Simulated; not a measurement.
**From PBE to G0W0: WS2 (layers cut from the bulk crystal)**

How far does one-shot GW move the PBE gap of WS2 (layers cut from the bulk crystal)?

Calculated with an electronic-structure code; PBE, then G0W0 on it, plane waves, PAW.

## (1) The structure

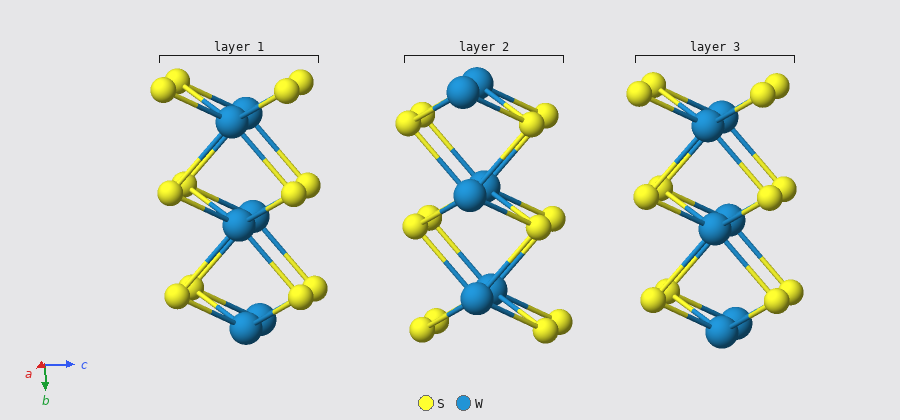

The starting structure, seen from the side, with the c axis across the page (sulfur yellow, tungsten blue). 2×3×1 cells are drawn.

The cell holds 9 atoms: 6 S and 3 W. Its edges and angles: a = 3.156 Å, b = 3.156 Å, c = 53.800 Å, α = 90.0°, β = 90.0°, γ = 120.0°. It derives from WS2. Regions: layer 1, 3 atoms (2 S and 1 W); layer 2, 3 atoms (2 S and 1 W); layer 3, 3 atoms (2 S and 1 W). Vacuum lies along c.

The structure was relaxed with PBE-D3(BJ). The runs that relaxed it are not among those shown. Spin-orbit coupling is left out unless a step names it. The Coulomb interaction is cut off across the vacuum.

## (2) The PBE band structure

The cheap functional maps the bands first; the places of the edges decide which points the dearer methods must see.

This step: DFT, PBE, plane waves, PAW; PAW set soft_1.

Input file input.yaml:

```yaml
crystal:
  lattice:
    - [3.1561069924, 0.0, 0.0]
    - [-1.5780534962, 2.7332688324, 0.0]
    - [0.0, 0.0, 53.8]
  atoms:
    - { symbol: S, position: [0.6666666667, 0.3333333333, 0.3577893293] }
    - { symbol: W, position: [0.3333333333, 0.6666666667, 0.3870972833] }
    - { symbol: S, position: [0.6666666667, 0.3333333333, 0.4163693837] }
    - { symbol: S, position: [0.3333333333, 0.6666666667, 0.4707397701] }
    - { symbol: W, position: [0.6666666667, 0.3333333333, 0.5] }
    - { symbol: S, position: [0.3333333333, 0.6666666667, 0.5292602299] }
    - { symbol: S, position: [0.6666666667, 0.3333333333, 0.5836306163] }
    - { symbol: W, position: [0.3333333333, 0.6666666667, 0.6129027167] }
    - { symbol: S, position: [0.6666666667, 0.3333333333, 0.6422106707] }
  periodic: [true, true, false]
kpoints:
  mp_grid: { grid: [9, 9, 1] }
  band_path:
    path:
      - [0, 0, 0]
      - [0.5, 0, 0]
      - [0.3333333333333, 0.3333333333333, 0]
      - [0, 0, 0]
    npoints: 10
hamiltonian:
  xc: pbe
  pseudopotentials: { kind: paw, paw: { folder: soft_1 } }
scf:
  occupations: { method: fermi_dirac, width: 0.02 }
  n_extra_bands: 7
output:
  eigenvalues: true
  write_density: true
  write_potential: true
  elf: true
  volumetric_format: npy
```

Started as:

```bash
$ dft run input.yaml --threads 2 --pin off --max-ram 73728MiB --backend cuda --events-out ev --progress --plain --runs-dir out --devices 1 --max-vram 13GiB
```

Numbers of over 12 decimals in the logs are rounded to 6 here.

Log:

```text
scf.n_extra_bands = 7 over 39 filled bands (N_el = 78.0): the run solves 46 bands
GPUs: using 1 of 1 available (devices: 1).
Engine: dft, x86_64-unknown-linux-gnu
Pseudopotentials: kind: paw
Pseudopotential: S, paw, valence charge 6, recommended cutoff 420 eV (normal), soft_1/S.paw
Pseudopotential: W, paw, valence charge 14, recommended cutoff 420 eV (normal), soft_1/W.paw
Functional definition: PBE
  parameter kappa = 0.804
  parameter beta = 0.066725
  exchange = pbe_x(kappa = kappa, mu = beta*pi^2/3)
  correlation = pbe_c(beta = beta)
device memory: the entry about to start is reckoned to put 4.3 GiB on a device that reports 49.9 GiB free (of which the cap on the GPU budget leaves the run 13.0 GiB)
GPU FFT provider: cuFFT
GPU libraries: cuBLAS 13.8.2, cuFFT 12.4.0, cuSOLVER 12.3.4
Crystal: 9 atoms, lattice volume = 464.105 Å³
Basis set: ecut = 420 eV, 8963 PW (Γ)
Bands: 46, of which v1, the nominal top of the filled ones, is band 39 counted from 1 (38 counted from 0)
Symmetry: 12 space group operations
Space group: P-6m2 (ITA 187), of the structure as read, at distance tolerance 7.7e-5 Å
k-points: 12 of 81 (time reversal used)
Non-local potential: S, projectors of the file, l = 0: 2, l = 1: 2, l = 2: 1
Non-local potential: W, projectors of the file, l = 0: 3, l = 1: 2, l = 2: 2, l = 3: 1
PAW form: soft (Blöchl's): semilocal exchange-correlation on the pseudo side does not see the compensation charge
PAW one-centre angular grid: S, 110 points (default); XC on 64 Gauss nodes
PAW one-centre angular grid: W, 590 points (default); XC on 64 Gauss nodes
Initial density: superposition of atomic densities (neutral atoms: chi_scale 0, normalization atom)
Initial wavefunctions: pseudopotential atomic-orbital guess
GPU buffer pool allocated for 207360 grid points (all kernels)
GPU transforms: local potential and band sums: pruned to the plane-wave sphere, on 24×24×360
Functional: x = pbe(κ = 0.804, μ = 0.219515), c = pbe(β = 0.066725)
SCF iter   1: F=—  HF=-36578.633012 eV  |F-HF|=—  |Δ(HF+E_count)|=         —  Δρ=2.75e-2  dr2=3.93e0  ethr=3.10e-3  ⟨swp⟩=12.5  Hψ=3904  notcnv=0
preconditioner: auto → Resta (q_TF=auto, 2.027 Å⁻¹)  ε∞=3.2  [insulator: Δε(μ)=1.225 eV  Ē_g=8.585 eV  σ=0.020 eV  W_gap=1.00  n_scr=34 (ndim 8)  ℏωp=12.7 eV  f_vac=0.647  D(μ)=0.00/eV (n_scr^D=0)  ε∞_Penn≈3.2  vacuum switching on, ρ_ref=5.3e-3 e/Å³]
SCF iter   2: F=—  HF=-36577.604318 eV  |F-HF|=—  |Δ(HF+E_count)|=    1.03e0  Δρ=1.17e-2  dr2=9.68e-1  ethr=3.10e-3  ⟨swp⟩=3.7  Hψ=1422  notcnv=0  defer=17
SCF iter   3: F=—  HF=-36577.472208 eV  |F-HF|=—  |Δ(HF+E_count)|=   1.32e-1  Δρ=6.99e-3  dr2=2.98e-1  ethr=1.24e-3  ⟨swp⟩=4.1  Hψ=1111  notcnv=0  defer=18
SCF iter   4: F=—  HF=-36577.431445 eV  |F-HF|=—  |Δ(HF+E_count)|=   4.08e-2  Δρ=2.00e-3  dr2=1.60e-2  ethr=3.83e-4  ⟨swp⟩=4.0  Hψ=1323  notcnv=0  defer=18
SCF iter   5: F=—  HF=-36577.431832 eV  |F-HF|=—  |Δ(HF+E_count)|=   3.87e-4  Δρ=4.00e-4  dr2=3.41e-3  ethr=2.05e-5  ⟨swp⟩=4.3  Hψ=1452  notcnv=0  defer=18
SCF iter   6: F=—  HF=-36577.432015 eV  |F-HF|=—  |Δ(HF+E_count)|=   1.83e-4  Δρ=2.60e-4  dr2=2.03e-3  ethr=4.37e-6  ⟨swp⟩=4.0  Hψ=1201  notcnv=0  defer=18
SCF iter   7: F=—  HF=-36577.431885 eV  |F-HF|=—  |Δ(HF+E_count)|=   1.30e-4  Δρ=1.17e-4  dr2=4.99e-4  ethr=2.60e-6  ⟨swp⟩=2.4  Hψ=716  notcnv=0  defer=18
SCF iter   8: F=—  HF=-36577.431845 eV  |F-HF|=—  |Δ(HF+E_count)|=   3.96e-5  Δρ=6.38e-5  dr2=4.22e-5  ethr=6.39e-7  ⟨swp⟩=3.3  Hψ=1032  notcnv=0  defer=18
SCF iter   9: F=—  HF=-36577.432152 eV  |F-HF|=—  |Δ(HF+E_count)|=   3.06e-4  Δρ=3.75e-5  dr2=1.31e-5  ethr=5.41e-8  ⟨swp⟩=3.2  Hψ=1149  notcnv=0  defer=18
SCF iter  10: F=—  HF=-36577.432149 eV  |F-HF|=—  |Δ(HF+E_count)|=   2.40e-6  Δρ=4.62e-6  dr2=1.55e-7  ethr=1.68e-8  ⟨swp⟩=3.5  Hψ=1236  notcnv=0  defer=18
SCF iter  11: F=-36577.432149 eV  HF=-36577.432149 eV  |F-HF|=2.55e-9  |Δ(HF+E_count)|=   7.43e-8  Δρ=1.25e-6  dr2=1.54e-8  ethr=1.28e-10  ⟨swp⟩=17.6  Hψ=2521  notcnv=0
SCF 1 converged in 11 iterations: F = -36577.432149 eV  dr2 = 1.54e-8
  greatest PAW one-centre occupation: 0.999 electrons in one spin orbital (limit 2), on the W atom at site 7 (counted from 0), in its partial waves of l = 0
device memory: the entry about to start is reckoned to put 3.0 GiB on a device that reports 49.8 GiB free (of which the cap on the GPU budget leaves the run 13.0 GiB)
NSCF: frozen V_eff on 31 k-points
WARN: The output density's exchange-correlation potential varies sharply where the density is thin. Do not read a vacuum level from v_tot or v_xc, or from such a field of the output density. On a cell that repeats whose density bears no net charge and no dipole along the vacuum's axis use v_es (v_loc + v_h of the components); under efield.dipole_correction with no amplitude use v_es + v_field, which holds any externa [...]
SCF converged after 11 iterations
Free energy (F): -36577.432149 eV
Harris-Foulkes:  -36577.432149 eV  (|F-HF|=2.55e-9)
Internal energy: -36577.432149 eV  (E = F + TS)
E sigma→0 (E₀):  -36577.432149 eV
Fermi energy:    -4.538931 eV
--- Per-component energies (eV) ---
  E_band       = -1867.857621
  E_kinetic    = 1904.516720
  E_local      = -487716.107140  (includes V_loc(G=0)·N_el)
  E_nonlocal   = 131.592301
  E_hartree    = 242774.665603
  E_xc         = -1338.611160
  E_vxc        = -1193.362854  (∫ρ·V_xc dr)
  E_paw        = -29384.169247  (= ΣΔE_a)
  E_vpaw       = -543.867466  (= ΣTr[D̂ρ^β])
  E_aug_tail   = 0.000463  (compensation charges beyond the density's cutoff)
  E_ewald      = 237050.680311
  E_smearing   = -0.000000  (= −TS)
  E_closure    = 0.000000  (closes the sum)
  Σ components = -36577.432149   (vs F -36577.432149, Δ=0.00e0)
--- Band table (eV; the first three rows and the last of 12) ---
  k-point 0: bands = [... 35 lower, -7.0346, -6.1013, -5.4980, -5.1305, -2.7770, -2.7770, -2.7695, -2.7695, ... 3 higher]
  k-point 1: bands = [... 35 lower, -6.7100, -6.1258, -5.7061, -5.5001, -3.0871, -3.0223, -2.9251, -2.9028, ... 3 higher]
  k-point 2: bands = [... 35 lower, -6.9589, -6.4735, -6.3942, -6.3840, -3.6279, -3.3638, -3.1827, -3.0784, ... 3 higher]
  k-point 11: bands = [... 35 lower, -8.0278, -5.7923, -5.7023, -5.6202, -3.7675, -3.7546, -3.7545, -2.9148, ... 3 higher]
```

It took 7 s on 1 × NVIDIA H100 80GB HBM3 (shared by 6 runs) with 2 threads of AMD EPYC 7R13 (Zen 3), shared host; peak memory 1.1 GiB.

This step gave:

* filled bands: 39
* gap: 1.131 eV
* valence top at: Γ
* conduction bottom at: k = (0.167, 0.167, 0.000)
* least direct gap: 1.853 eV
* cell height: 53.8 Å
* thickness between outer atoms: 15.30 Å
* ionisation potential (top face): 5.130 eV
* electron affinity (top face): 4.000 eV

The gap is indirect, with the least direct gap 0.72 eV higher.

The electronic bands at the labelled points (eV, zero at the top of the highest nominally filled band):

```tsv
point	band 36	band 37	band 38	band 39	band 40	band 41	band 42	band 43
Γ	-1.90	-0.97	-0.37	0.00	2.35	2.35	2.36	2.36
M	-1.70	-1.62	-1.52	-1.46	2.39	2.41	2.42	2.70
K	-2.90	-0.66	-0.57	-0.49	1.36	1.38	1.38	2.22
Γ	-1.90	-0.97	-0.37	0.00	2.35	2.35	2.36	2.36
```

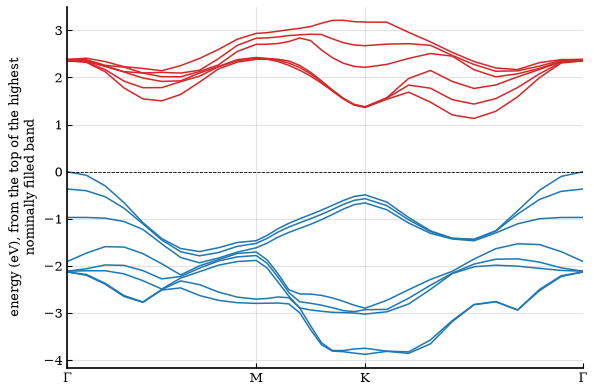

Electronic bands along the path; lines of filled and empty bands in two colours.

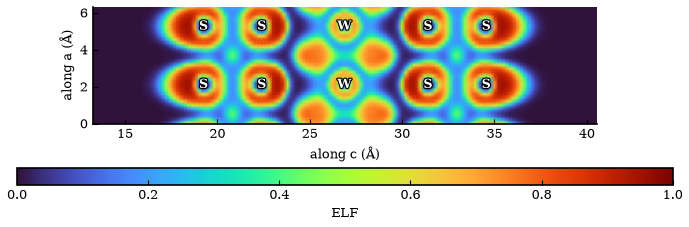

ELF in the ca plane at fractional y = 0.333, with atoms of S and W within 0.2 Å of it. It is the smooth field of the valence electrons, not physical close to the nuclei. The far vacuum is left out of the map.

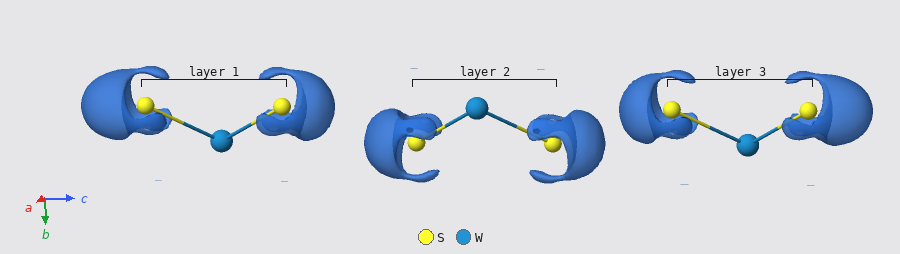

Surface of ELF = 0.85.

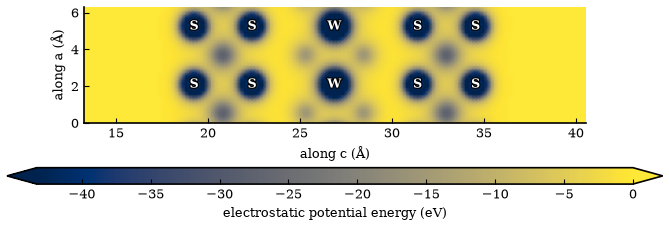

Electrostatic potential energy in the ca plane at fractional y = 0.333, with atoms of S and W within 0.2 Å of it. With pseudopotentials it is smooth inside the atoms' cores, unlike the true potential. The far vacuum is left out of the map.

(Continued in part 2 of 2.)

[Paths, hosts, dates, memory and timing lines, banners, echoed tables and standing remarks are left out of the program output.]

[Logs are printed without paths, hosts, clocks, repeated set-up lines and the standing remarks that a program may print on its own settings, such as how far it seeks lower states.]

[Runs of the session that timed out or met a known fault of the program may be left out.]

[Cells called generated may have been cut or substituted from an entry of the Crystallography Open Database or the Materials Project.]

[Hosts, paths, dates, database ids (printed as entryN), source tags and the programs' standing remarks are cut or masked in the printed files.]
